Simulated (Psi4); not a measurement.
**wB97X-V/def2-TZVPP run of CuF (fluorocopper)**

What is the vertical ionisation energy of CuF (fluorocopper) at wB97X-V/def2-TZVPP? 

The results are computed with Psi4 1.11.

1 further run of the same task is left out (set aside as unsound or not needed).

**Measured values to compare with.**

From NIST CCCBDB, for the gas: dipole moment 5.77 D.

The runs below are set against these values where they give the same quantity.

### Step 1. The structure to begin with

CuF has 2 atoms, charge 0, and is taken as a singlet. SMILES: `[F][Cu]`. Geometry: relaxed at PBE0-D4/def2-TZVP.

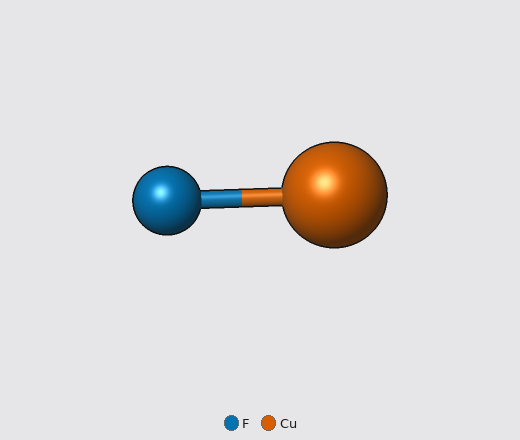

Viewed from a chosen angle; fluorine blue, copper orange.

### Step 2. A single-point energy at wB97X-V/def2-TZVPP

input.in reads:

```
memory 2.2 GB

molecule m {
  F      0.751010    -0.268940     0.377080
  Cu    -0.751010     0.268940    -0.377080
  symmetry c1
}

set basis def2-TZVPP
set puream true
set e_convergence 1e-09
set d_convergence 1e-08
set scf_type pk
set dft_radial_points 99
set dft_spherical_points 590

e, wfn = energy('wb97x-v', return_wfn=True)
```

Run with:

```
$ psi4 -i input.in -o input.out -n 1
```

input.out:

```text
[...]
  Running in c1 symmetry.
[...]
  Nuclear repulsion =   78.265944935116750
[...]
  Multiplicity = 1
[...]
  Nalpha       = 19
  Nbeta        = 19
[...]
    Number of basis functions: 95
[...]
   @RKS iter   1: -1737.38116328701335   -2.74680e-01   4.40623e-02 ADIIS/DIIS
[...]
   @RKS iter  15: -1740.21127124261261    2.72848e-12   1.60222e-09 DIIS
[...]
    Orbital Energies [Eh]
    ---------------------
    Doubly Occupied:
       1A   -322.886504     2A    -38.866823     3A    -34.064085
       4A    -34.064085     5A    -34.063027     6A    -24.639694
       7A     -4.421933     8A     -2.918726     9A     -2.915746
      10A     -2.915746    11A     -1.168099    12A     -0.486003
      13A     -0.454705    14A     -0.454705    15A     -0.408904
      16A     -0.408904    17A     -0.378236    18A     -0.378236
      19A     -0.366901
[...]
  @RKS Final Energy: -1740.21127124261261
   => Energetics <=
    Nuclear Repulsion Energy =             78.2659449351167495
    One-Electron Energy =               -2583.7334742127823120
    Two-Electron Energy =                 824.9494321931171044
    DFT Exchange-Correlation Energy =     -59.8545319334637185
    Empirical Dispersion Energy =           0.0000000000000000
    VV10 Nonlocal Energy =                  0.1613577753996108
    Total Energy =                      -1740.2112712426126109
[...]
 Multipole Moments:
 ------------------------------------------------------------------------------------
     Multipole            Electronic (a.u.)      Nuclear  (a.u.)        Total (a.u.)
 ------------------------------------------------------------------------------------
 L = 1.  Multiply by 2.5417464519 to convert [e a0] to [Debye]
 Dipole X            :         -0.0000000           -0.0000000           -0.0000000
 Dipole Y            :          0.0000000            0.0000000            0.0000000
 Dipole Z            :         -2.7631273            0.6273555           -2.1357718
 Magnitude           :                                                    2.1357718
[...]
```

It took 51 s on 1 thread of Intel Xeon at 2.50GHz (Skylake/Cascade Lake), shared host; peak memory 0.72 GiB.

### Step 3. The doublet cation

cuf.inp reads:

```
memory 2200 MB

molecule system {
  1 2
  F      1.41920322    -0.50822294     0.71257793
  Cu    -1.41920322     0.50822294    -0.71257793
  units bohr
  symmetry c1
}

set reference uks
set puream true
set e_convergence 1e-09
set d_convergence 1e-08
set scf_type pk
set dft_radial_points 99
set dft_spherical_points 590
set maxiter 100

energy("wb97x-v/def2-TZVPP")
print_variables()
```

Run with:

```
$ psi4 -i cuf.inp -o cuf.out -n 1
```

cuf.out:

```text
[...]
  Running in c1 symmetry.
[...]
  Nuclear repulsion =   78.265944841849048
[...]
  Multiplicity = 2
[...]
  Nalpha       = 19
  Nbeta        = 18
[...]
    Number of basis functions: 95
[...]
   @UKS iter   1: -1736.83398483467272    2.72498e-01   4.45423e-02 DIIS/ADIIS
[...]
   @UKS iter  17: -1739.81998561014461   -1.81899e-12   2.33096e-09 DIIS
[...]
   @S^2 Observed:                7.567637914E-01
[...]
    Orbital Energies [Eh]
    ---------------------
    Alpha Occupied:
       1A   -323.286532     2A    -39.276266     3A    -34.479827
       4A    -34.476574     5A    -34.458205     6A    -25.044268
       7A     -4.835771     8A     -3.344421     9A     -3.341649
      10A     -3.304080    11A     -1.560862    12A     -0.874542
      13A     -0.872226    14A     -0.832385    15A     -0.804037
      16A     -0.803892    17A     -0.803556    18A     -0.760396
      19A     -0.753778
    Alpha Virtual:
      20A     -0.297613    21A     -0.139434    22A     -0.133453
      23A     -0.066514    24A     -0.032126    25A      0.036244
[...]
  @UKS Final Energy: -1739.81998561014461
   => Energetics <=
    Nuclear Repulsion Energy =             78.2659448418490484
    One-Electron Energy =               -2568.9921309726546497
    Two-Electron Energy =                 810.4057106220575406
    DFT Exchange-Correlation Energy =     -59.6581067938283951
    Empirical Dispersion Energy =           0.0000000000000000
    VV10 Nonlocal Energy =                  0.1585966924318712
    Total Energy =                      -1739.8199856101446130
[...]
 Multipole Moments:
 ------------------------------------------------------------------------------------
     Multipole            Electronic (a.u.)      Nuclear  (a.u.)        Total (a.u.)
 ------------------------------------------------------------------------------------
 L = 1.  Multiply by 2.5417464519 to convert [e a0] to [Debye]
 Dipole X            :          0.0000000            0.0000000            0.0000000
 Dipole Y            :          0.0000000            0.0000000            0.0000000
 Dipole Z            :         -2.2643164            0.6273555           -1.6369609
 Magnitude           :                                                    1.6369609
[...]
```

Run time: 69 s. Hardware: 1 thread of Intel Xeon at 2.50GHz (Skylake/Cascade Lake), shared host; peak memory 0.71 GiB.

### Step 4. What came out

At wB97X-V/def2-TZVPP:

| quantity | value |
| --- | --- |
| singlet CuF: total energy | -1740.21127 Eh |
| singlet CuF: dipole moment | 5.43 D |
| singlet CuF: HOMO energy | -9.98 eV |
| singlet CuF: LUMO energy | -0.91 eV |
| singlet CuF: HOMO–LUMO gap | 9.07 eV |
| doublet cation: total energy | -1739.81999 Eh |
| doublet cation: HOMO energy (highest over α and β) | -20.10 eV |
| doublet cation: LUMO energy (lowest over α and β) | -11.25 eV |
| doublet cation: ⟨S²⟩ | 0.757 |
| vertical ionisation energy (to the doublet cation) | 10.647 eV |

In words: The vertical ionisation energy comes to 10.65 eV (246 kcal/mol). The negative HOMO energy of the first species, 9.98 eV, lies 0.66 eV below that difference. At wB97X-V/def2-TZVPP: Experiment gives 5.77 D for the dipole moment (NIST CCCBDB), so the computed value is 0.34 D (6 %) too low.
